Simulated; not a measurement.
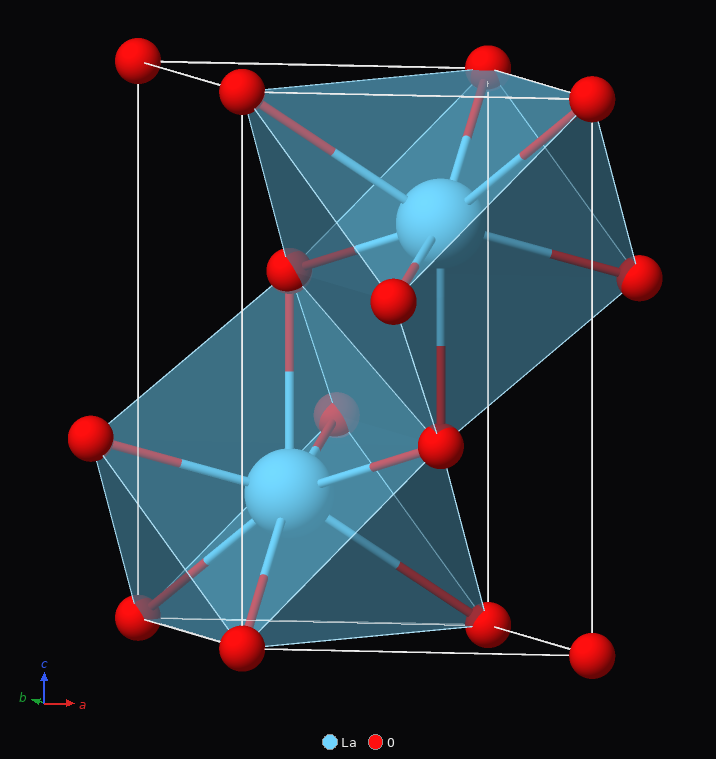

A polyhedral rendering, viewed from a general direction. Atoms at the boundary of the conventional unit cell (the box) are drawn once for each face, edge or corner they touch. Some atoms of the next cells are drawn as well.

Describe the arrangement of the atoms.

The solid is La2O3. The atoms follow space group P-3m1 (No. 164); the Bravais lattice is primitive hexagonal. Atoms per cell: 5 (2 La, 3 O). Each La has seven O. O takes two kinds of site: 2d with four La in a tetrahedral arrangement; 1a with six La in an octahedral arrangement. The bonds build a three-dimensional framework.

It derives from a structure based on an entry of the Materials Project. Earlier steps of the study may have refined or changed the cell and positions. It went into a calculation with the program.

Cost: a run of the PBE single point behind this (5 atoms in its input) took 2.6 s of wall time on 4 threads of Intel Xeon at 2.5 GHz (Skylake/Cascade Lake), with a peak memory of 0.43 GiB. The host was shared, so the time is rough. The program was a development build.
